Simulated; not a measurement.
Run report: Eu₂Y₃Co₅Ge₁₅, single-point calculation (part 1 of 2)

Eu₂Y₃Co₅Ge₁₅ (25 atoms in the cell), computed with DFT PBEsol, scalar-relativistic, plane waves, PAW, spin-polarised.

The structure derives from a Materials Project entry. It belongs to a series of runs on one base structure; here: search for the state of the open shells. Figures and captions count atoms from 1; the log counts them from 0 in places.

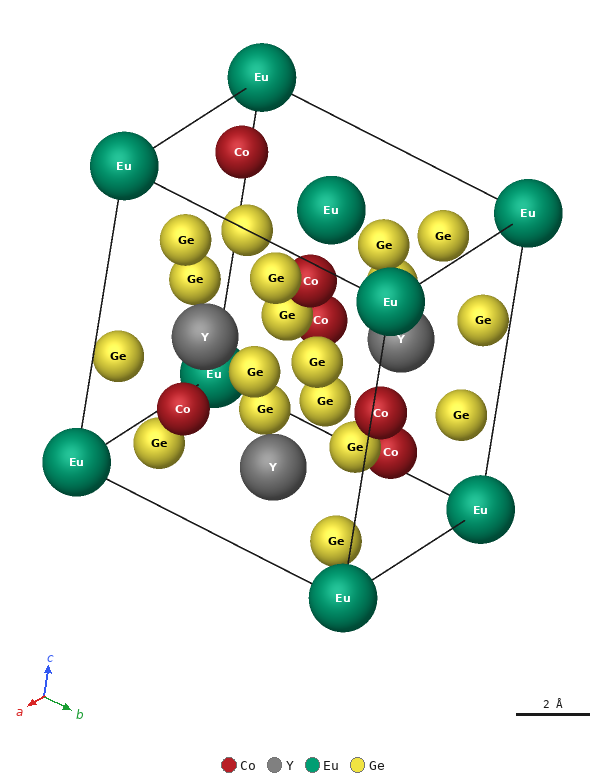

**Figure 1.** The structure (spheres-only view of the cell of the calculation, seen slightly off an axis). An atom can appear more than once, as a periodic image.

**Input**
```yaml
crystal:
  lattice:
    - [-2.1115037752, -6.3345113254, 4.8594727093]
    - [-6.3345113254, 2.1115037752, -4.8594727093]
    - [6.3345113254, -2.1115037752, -4.8594727093]
  atoms:
    - { symbol: Co, position: [0.4004058859, 0.1448846528, 0.9384319352] }
    - { symbol: Co, position: [0.9998149612, 0.3420402714, 0.3404906067] }
    - { symbol: Co, position: [0.1996217213, 0.7433134749, 0.1387416821] }
    - { symbol: Co, position: [0.8015537533, 0.9441744721, 0.5439432988] }
    - { symbol: Co, position: [0.6033687338, 0.5421230845, 0.7457294471] }
    - { symbol: "Y", position: [0.3968316924, 0.8003433736, 0.6059442944] }
    - { symbol: Eu, position: [1.0002658405, 0.0018312412, 0.0049631649], spin: -6.0 }
    - { symbol: Eu, position: [0.2003885144, 0.4023959912, 0.8007006212], spin: 6.0 }
    - { symbol: "Y", position: [0.8025982422, 0.6021697874, 0.2042530109] }
    - { symbol: "Y", position: [0.5989597647, 0.2056084121, 0.4021635507] }
    - { symbol: Ge, position: [0.4024691466, 0.3692196284, 0.1746820775] }
    - { symbol: Ge, position: [0.9969541395, 0.5670831354, 0.5682945227] }
    - { symbol: Ge, position: [0.1965373564, 0.9661420305, 0.3659066982] }
    - { symbol: Ge, position: [0.7979641142, 0.168944963, 0.771409376] }
    - { symbol: Ge, position: [0.6054978311, 0.7767612993, 0.9754302565] }
    - { symbol: Ge, position: [0.4999961119, 0.2496029992, 0.7519757597] }
    - { symbol: Ge, position: [0.1037453469, 0.4464184679, 0.1488563289] }
    - { symbol: Ge, position: [0.3045968697, 0.8499837317, 0.9501331634] }
    - { symbol: Ge, position: [0.9019868015, 0.0452310788, 0.353136789] }
    - { symbol: Ge, position: [0.7001884284, 0.6522148768, 0.5515568142] }
    - { symbol: Ge, position: [0.6975873019, 0.1477669765, 0.0459087231] }
    - { symbol: Ge, position: [0.2991117391, 0.35020849, 0.4524410136] }
    - { symbol: Ge, position: [0.4956751707, 0.7435670605, 0.2457230555] }
    - { symbol: Ge, position: [0.0992934371, 0.9470625649, 0.6476680775] }
    - { symbol: Ge, position: [0.9033469341, 0.5482453459, 0.8480587767] }
basis:
  ecutwfc: 420
kpoints:
  mp_grid: { grid: [1, 1, 1], shift: [0.0, 0.0, 0.0] }
hamiltonian:
  xc: pbesol
scf:
  occupations: { method: gaussian, width: 0.05 }
output:
  forces: true
  stress: true
  eigenvalues: true
  populations: true
  hubbard: { sites: [{ species: Eu, l: f }] }
magnetization:
  spin_polarized: true
```

Run on 8 threads of Intel Xeon (Granite Rapids), 192 GiB of memory available, shared host.

Command:
```bash
dft run input.yaml --threads 8 --pin off --max-ram 14336MiB --backend cpu --events-out ev --progress --plain --runs-dir out
```

**Output**
```
Warning: where an SCF of this run starts from atoms to list the orders of its open shells, Eu (site 6, from 0) starts with -6.32 μB on its 4f shell, in the place of the -6.00 μB that the deck gives it: an open f shell starts with all that it can hold by Hund's first rule. To start from spheres of the given moment, type scf.initial_density.shell_occupations: []
Warning: where an SCF of this run starts from atoms to list the orders of its open shells, Eu (site 7, from 0) starts with 6.32 μB on its 4f shell, in the place of the 6.00 μB that the deck gives it: an open f shell starts with all that it can hold by Hund's first rule. To start from spheres of the given moment, type scf.initial_density.shell_occupations: []
Eu: projections on atomic orbitals take those of the free atom [Kr 4d10] 4f7 5s2 5p6 5d0 6s2, of charge +0.00 (hamiltonian.pseudopotentials.projection_atoms); the dataset's partial waves leave at most 1.0e-3 of an orbital's norm unspanned inside its sphere
Engine: dft, x86_64-unknown-linux-gnu
Pseudopotentials: kind: paw
Pseudopotential: Co, paw, valence charge 17, recommended cutoff 420 eV (normal), Co.paw
Pseudopotential: Y, paw, valence charge 11, recommended cutoff 420 eV (normal), Y.paw
Pseudopotential: Eu, paw, valence charge 17, recommended cutoff 420 eV (normal), Eu.paw
Pseudopotential: Ge, paw, valence charge 14, recommended cutoff 420 eV (normal), Ge.paw
Functional definition: PBEsol
  exchange = pbesol_x
  correlation = pbesol_c
Crystal: 25 atoms, lattice volume = 433.314 Å³
Basis set: ecut = 420 eV, 8441 PW (Γ), exchange–correlation on 120×120×120 points (8 copies of the dense FFT grid, shifted against one another)
Bands: 225, of which v1, the nominal top of the filled ones, is band 181 counted from 1 (180 counted from 0)
Symmetry: 1 space group operations
Space group: P1 (ITA 1), of the structure as read, at distance tolerance 7.6e-5 Å
Magnetic group: BNS 1.1 (UNI 1), of the structure as read, at distance tolerance 7.6e-5 Å
k-points: 1
Non-local potential: Co, projectors of the file, l = 0: 3, l = 1: 2, l = 2: 3, l = 3: 1
Non-local potential: Y, projectors of the file, l = 0: 3, l = 1: 2, l = 2: 2, l = 3: 1
Non-local potential: Eu, projectors of the file, l = 0: 3, l = 1: 2, l = 2: 2, l = 3: 3
Non-local potential: Ge, projectors of the file, l = 0: 2, l = 1: 2, l = 2: 3, l = 3: 1
PAW form: soft (Blöchl's): semilocal exchange-correlation on the pseudo side does not see the compensation charge
PAW frozen core: Co, regenerated for the run's functional, and the local potential with it (the file was generated under x = pbe(κ = 0.804, μ = 0.2195149727645171), c = pbe(β = 0.06672455060314922))
PAW frozen core: Y, regenerated for the run's functional, and the local potential with it (the file was generated under x = pbe(κ = 0.804, μ = 0.2195149727645171), c = pbe(β = 0.06672455060314922))
PAW frozen core: Eu, regenerated for the run's functional, and the local potential with it (the file was generated under x = pbe(κ = 0.804, μ = 0.2195149727645171), c = pbe(β = 0.06672455060314922))
PAW frozen core: Ge, regenerated for the run's functional, and the local potential with it (the file was generated under x = pbe(κ = 0.804, μ = 0.2195149727645171), c = pbe(β = 0.06672455060314922))
PAW one-centre angular grid: Co, 590 points (default); XC on 64 Gauss nodes
PAW one-centre angular grid: Y, 590 points (default); XC on 64 Gauss nodes
PAW one-centre angular grid: Eu, 590 points (default); XC on 64 Gauss nodes
PAW one-centre angular grid: Ge, 590 points (default); XC on 64 Gauss nodes
Initial density: superposition of atomic densities (chi_scale 0.1, normalization cell, long waves kept (reshape's long-wave potential 0.04 eV rms))
Starting moments: Σ|m| = 12 μB on 2 of 25 sites
Starting magnetic order: compensated ferrimagnet; no operation exchanges its spin sublattices
Initial wavefunctions: pseudopotential atomic-orbital guess
Functional: x = pbesol(κ = 0.804, μ = 0.12345679012345678), c = pbesol(β = 0.046)
SCF iter   1: F=—  HF=-117993.355831 eV  |F-HF|=—  |Δ(HF+E_count)|=         —  Δρ=3.43e-2 (↑3.42e-2 ↓3.43e-2)  dr2=1.87e1  dr2_m=2.88e-1  M=0.049 μB ∫|m|=13.450 μB  β_m=0.30  ethr=3.10e-3  ⟨swp⟩=6.0  Hψ=1544  notcnv=0  defer=1
Mixer restart at iter 1: flushing history
preconditioner: auto → Resta (q_TF=auto, 2.648 Å⁻¹)  ε∞=4.2  [insulator: Δε(μ)=0.082 eV  Ē_g=17.691 eV  σ=0.050 eV  W_gap=0.75  n_scr=136 (ndim 8)  ℏωp=31.5 eV  f_vac=0.000  D(μ)=23.56/eV (n_scr^D=224)  ε∞_Penn≈4.2]
spin=Collinear: Resta preconditioning applied to the charge; magnetization (m = ρ↑ − ρ↓) channel mixes plain (no charge-response kernel on spin).
SCF iter   2: F=—  HF=-117987.395289 eV  |F-HF|=—  |Δ(HF+E_count)|=    5.96e0  Δρ=1.86e-2 (↑1.85e-2 ↓1.86e-2)  dr2=9.14e0  dr2_m=1.86e-1  M=0.029 μB ∫|m|=13.498 μB  β_m=0.32  ethr=3.10e-3  ⟨swp⟩=2.0  Hψ=628  notcnv=0  defer=74
SCF iter   3: F=—  HF=-117992.094635 eV  |F-HF|=—  |Δ(HF+E_count)|=    4.70e0  Δρ=1.17e-2 (↑1.17e-2 ↓1.17e-2)  dr2=3.68e0  dr2_m=1.20e-1  M=0.018 μB ∫|m|=13.592 μB  β_m=0.49  ethr=2.53e-3  ⟨swp⟩=2.0  Hψ=552  notcnv=0  defer=74
SCF iter   4: F=—  HF=-117995.924784 eV  |F-HF|=—  |Δ(HF+E_count)|=    3.83e0  Δρ=9.52e-3 (↑9.51e-3 ↓9.52e-3)  dr2=2.04e0  dr2_m=1.98e-2  M=0.001 μB ∫|m|=13.764 μB  β_m=0.57  ethr=1.02e-3  ⟨swp⟩=3.0  Hψ=654  notcnv=0  defer=74
SCF iter   5: F=—  HF=-117996.566363 eV  |F-HF|=—  |Δ(HF+E_count)|=   6.42e-1  Δρ=3.67e-3 (↑3.64e-3 ↓3.67e-3)  dr2=1.23e-1  dr2_m=1.00e-2  M=0.000 μB ∫|m|=13.926 μB  β_m=0.64  ethr=5.64e-4  ⟨swp⟩=3.0  Hψ=597  notcnv=0  defer=74
SCF iter   6: F=—  HF=-117996.669548 eV  |F-HF|=—  |Δ(HF+E_count)|=   1.03e-1  Δρ=3.30e-3 (↑3.29e-3 ↓3.30e-3)  dr2=1.24e-1  dr2_m=8.63e-4  M=0.000 μB ∫|m|=13.945 μB  β_m=0.81  ethr=3.39e-5  ⟨swp⟩=3.0  Hψ=852  notcnv=0  defer=72
SCF iter   7: F=—  HF=-117996.704889 eV  |F-HF|=—  |Δ(HF+E_count)|=   3.53e-2  Δρ=2.48e-3 (↑2.47e-3 ↓2.48e-3)  dr2=6.94e-2  dr2_m=3.11e-3  M=0.000 μB ∫|m|=13.985 μB  β_m=0.63  ethr=3.39e-5  ⟨swp⟩=2.0  Hψ=828  notcnv=0  defer=72
SCF iter   8: F=—  HF=-117996.706913 eV  |F-HF|=—  |Δ(HF+E_count)|=   2.02e-3  Δρ=1.07e-3 (↑1.07e-3 ↓1.05e-3)  dr2=1.20e-2  dr2_m=6.20e-4  M=0.000 μB ∫|m|=13.991 μB  β_m=0.53  ethr=1.92e-5  ⟨swp⟩=2.0  Hψ=828  notcnv=0  defer=72
SCF iter   9: F=—  HF=-117996.710253 eV  |F-HF|=—  |Δ(HF+E_count)|=   3.34e-3  Δρ=6.29e-4 (↑6.24e-4 ↓6.29e-4)  dr2=3.60e-3  dr2_m=5.98e-5  M=0.000 μB ∫|m|=13.999 μB  β_m=0.77  ethr=3.31e-6  ⟨swp⟩=2.0  Hψ=883  notcnv=0  defer=72
SCF iter  10: F=—  HF=-117996.711916 eV  |F-HF|=—  |Δ(HF+E_count)|=   1.66e-3  Δρ=3.46e-4 (↑3.46e-4 ↓3.41e-4)  dr2=1.37e-3  dr2_m=8.36e-5  M=0.000 μB ∫|m|=14.005 μB  β_m=0.70  ethr=9.94e-7  ⟨swp⟩=2.0  Hψ=810  notcnv=0  defer=72
SCF iter  11: F=—  HF=-117996.712407 eV  |F-HF|=—  |Δ(HF+E_count)|=   4.91e-4  Δρ=7.31e-5 (↑7.28e-5 ↓7.31e-5)  dr2=7.03e-5  dr2_m=1.97e-7  M=0.000 μB ∫|m|=14.009 μB  β_m=0.66  ethr=3.79e-7  ⟨swp⟩=2.0  Hψ=766  notcnv=0  defer=72
SCF iter  12: F=—  HF=-117996.712994 eV  |F-HF|=—  |Δ(HF+E_count)|=   5.87e-4  Δρ=7.92e-5 (↑7.92e-5 ↓7.85e-5)  dr2=7.58e-5  dr2_m=3.32e-7  M=0.000 μB ∫|m|=14.009 μB  β_m=0.66  ethr=1.94e-8  ⟨swp⟩=2.5  Hψ=814  notcnv=0  defer=72
SCF iter  13: F=—  HF=-117996.712993 eV  |F-HF|=—  |Δ(HF+E_count)|=   7.52e-7  Δρ=3.13e-5 (↑3.13e-5 ↓3.04e-5)  dr2=1.08e-5  dr2_m=1.52e-7  M=0.000 μB ∫|m|=14.010 μB  β_m=0.65  ethr=1.94e-8  ⟨swp⟩=2.0  Hψ=806  notcnv=0  defer=72
SCF iter  14: F=—  HF=-117996.712993 eV  |F-HF|=—  |Δ(HF+E_count)|=   9.68e-8  Δρ=1.52e-5 (↑1.52e-5 ↓1.50e-5)  dr2=2.68e-6  dr2_m=2.56e-8  M=0.000 μB ∫|m|=14.010 μB  β_m=0.65  ethr=2.99e-9  ⟨swp⟩=2.0  Hψ=812  notcnv=0  defer=72
SCF iter  15: F=—  HF=-117996.712993 eV  |F-HF|=—  |Δ(HF+E_count)|=   1.50e-7  Δρ=7.46e-6 (↑6.71e-6 ↓7.46e-6)  dr2=5.85e-7  dr2_m=1.63e-8  M=0.000 μB ∫|m|=14.010 μB  β_m=0.58  ethr=7.40e-10  ⟨swp⟩=2.0  Hψ=513  notcnv=0  defer=72
SCF iter  16: F=—  HF=-117996.712993 eV  |F-HF|=—  |Δ(HF+E_count)|=   6.90e-8  Δρ=3.15e-6 (↑3.10e-6 ↓3.15e-6)  dr2=1.19e-7  dr2_m=2.52e-9  M=0.000 μB ∫|m|=14.010 μB  β_m=0.48  ethr=1.62e-10  ⟨swp⟩=2.0  Hψ=808  notcnv=0  defer=72
SCF iter  17: F=—  HF=-117996.712993 eV  |F-HF|=—  |Δ(HF+E_count)|=   3.57e-9  Δρ=1.02e-6 (↑9.79e-7 ↓1.02e-6)  dr2=1.47e-8  dr2_m=2.46e-10  M=0.000 μB ∫|m|=14.010 μB  β_m=0.44  ethr=3.29e-11  ⟨swp⟩=2.0  Hψ=812  notcnv=0  defer=72
SCF iter  18: F=-117996.712993 eV  HF=-117996.712993 eV  |F-HF|=2.05e-8  |Δ(HF+E_count)|=   1.95e-9  Δρ=1.34e-6 (↑1.34e-6 ↓1.09e-6)  dr2=2.13e-8  dr2_m=1.38e-9  M=0.000 μB ∫|m|=14.010 μB  ethr=4.07e-12  ⟨swp⟩=11.0  Hψ=2019  notcnv=0
SCF 1 converged in 18 iterations: F = -117996.712993 eV  dr2 = 2.13e-8
  greatest PAW one-centre occupation: 1.001 electrons in one spin orbital (limit 2), on the Co atom at site 0 (counted from 0), in its partial waves of l = 1
```

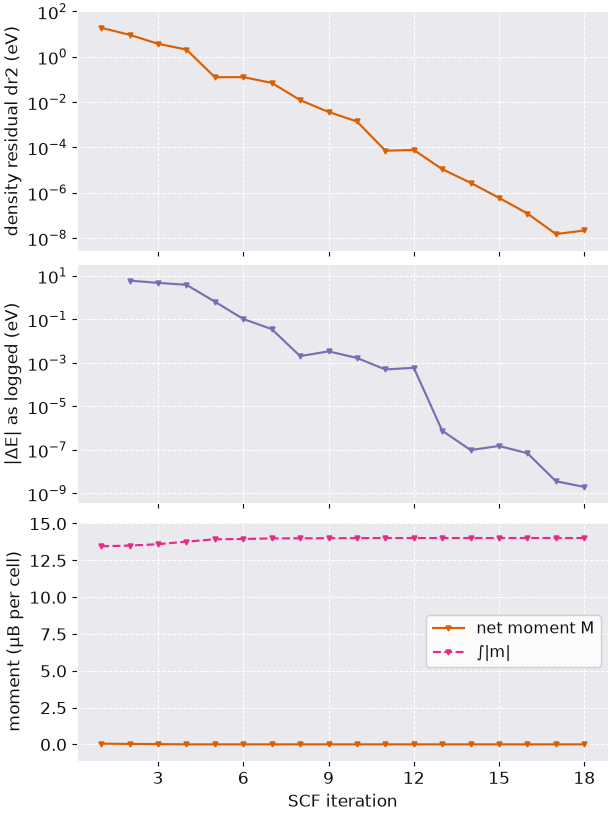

**Figure 2.** Convergence of the self-consistent field: density residual dr2, size of the energy change and magnetic moment against the SCF iteration. The residual falls almost steadily, with no more than small rises. The net moment stays at 0.0 μB per cell.

```
SCF converged after 18 iterations
Magnetization: 0.0000 μB (181.0000 up, 181.0000 down)
Absolute magnetization: 14.0628 μB (∫|ρ↑−ρ↓|, with the PAW one-centre terms)
Spin contamination: 6.9903 ħ² per cell (⟨S²⟩ above its minimum at these occupations)
Per-site moments (μB) at R_I (Å): [(-0.001808945417548859, 0.9197252389833132), (-0.010861776011765247, 0.9135463327639434), (0.008391177646902318, 0.9083277096899616), (-0.00022870144064736895, 0.9138020961912846), (-0.003237197809437495, 0.92663317144271), (-0.001097422705637763, 1.2530686417900259), (-6.605823356484921, 1.245499822873828), (6.614788845569645, 1.2586535128800667), (0.00042474288128254876, 1.2480053572571963), (0.0002417434689956498, 1.234473370813862), (0.0005250008176299163, 0.9197252389833132), (-0.006034824596345837, 0.9135463327639434), (0.006334169454241341, 0.9083277096899616), (-0.0011700206877483723, 0.9138020961912846), (-0.0002266578865637723, 0.92663317144271), (0.0014326634601832954, 0.9222514361400971), (-7.43101496600917e-5, 0.9452810051115629), (-0.001420982694541318, 0.9409723044358713), (0.0019302025316302873, 0.9317139333911414), (-0.0017071976822658848, 0.9451520185546246), (0.0006309045957382796, 0.945112918513935), (0.002081760509220431, 0.9435490019345449), (3.420967580329725e-5, 0.9458303804793056), (0.00012854846784817747, 0.9458317802092658), (-0.0018645619523071015, 0.9378329523591213)]
Free energy (F): -117996.712993 eV
Harris-Foulkes:  -117996.712993 eV  (|F-HF|=2.05e-8)
Internal energy: -117996.712993 eV  (E = F + TS)
E sigma→0 (E₀):  -117996.712993 eV
Entropy (-TS):   -0.000000 eV (-0.000 meV/atom)
Fermi energy:    13.696808 eV
--- Per-component energies (eV) ---
  E_band       = -2943.651816
  E_kinetic    = 5616.508082
  E_local      = -56375.560530  (includes V_loc(G=0)·N_el)
  E_nonlocal   = 9662.922757
  E_hartree    = 24459.393904
  E_xc         = -2811.003711
  E_vxc        = -3033.198639  (∫ρ·V_xc dr)
  E_paw        = -57983.922962  (= ΣΔE_a)
  E_vpaw       = -7733.111468  (= ΣTr[D̂ρ^β])
  E_aug_tail   = 0.005007  (compensation charges beyond the density's cutoff)
  E_ewald      = -40581.386660
  E_core_change = 16.331120  (= ΣΔE_core)
  E_smearing   = -0.000000  (= −TS)
  E_closure    = -0.000000  (closes the sum)
  Σ components = -117996.712993   (vs F -117996.712993, Δ=0.00e0)
```

Run time: the PBEsol single point behind this (25 atoms in its input) took 4.9 s on 8 threads of Intel Xeon 6975P-C (Granite Rapids). The machine was shared, and the program was a development build.
